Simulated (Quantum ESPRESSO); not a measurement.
# YNi₅ seen along its three axes

YNi₅, hexagonal, space group P6/mmm (No. 191), a = 4.885 Å and c = 3.965 Å. The picture shows the structure after relaxing cell and atoms with PBE in Quantum ESPRESSO.

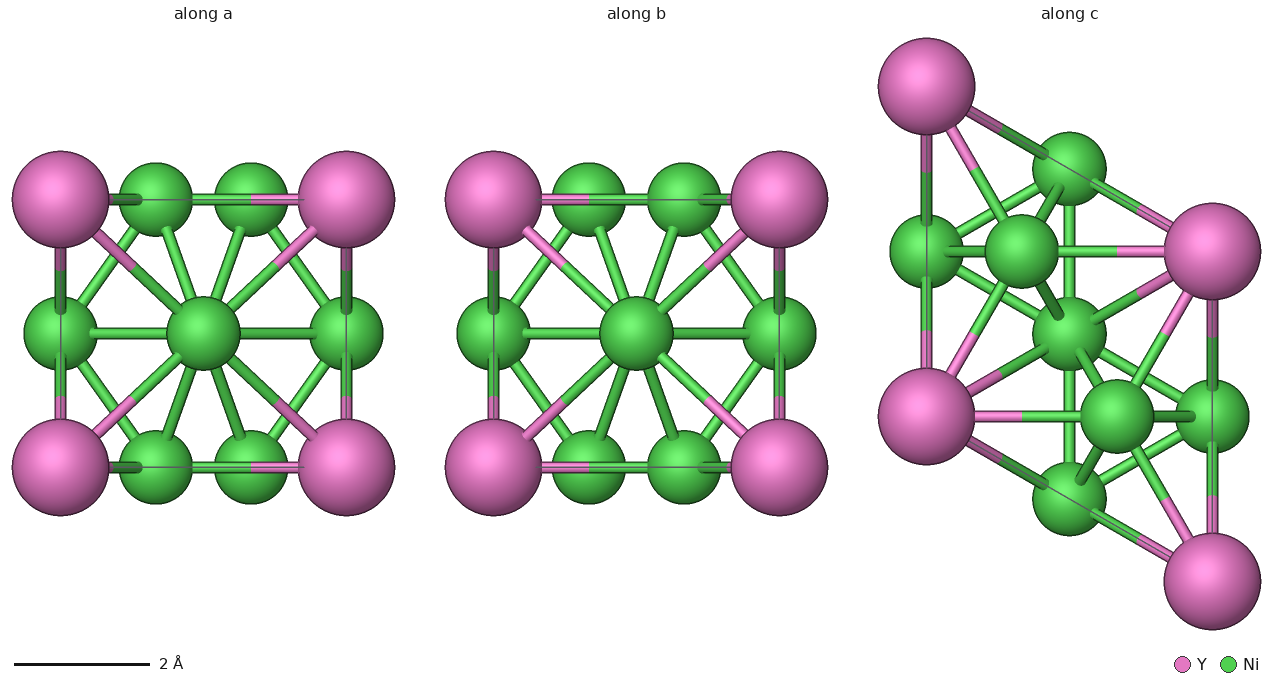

Down c the outline of the cell is a rhombus with angles of 60° and 120°, 4.88 Å on a side. The other two views show the cell's height c = 3.96 Å.

Atoms that lie behind one another merge in such a view: the 17 balls drawn show at 11 places down a, 11 places down b and 11 places down c.

Cost of the run (Quantum ESPRESSO's pw.x, cell relaxation, PBE, spin-polarised, YNi5, 6 atoms, k-mesh 6×6×6, cutoff 884.4 eV): 10 min of wall time on 4 MPI ranks of Arm Neoverse V2, shared host.

[This study's Quantum ESPRESSO runs used version 7.5.]
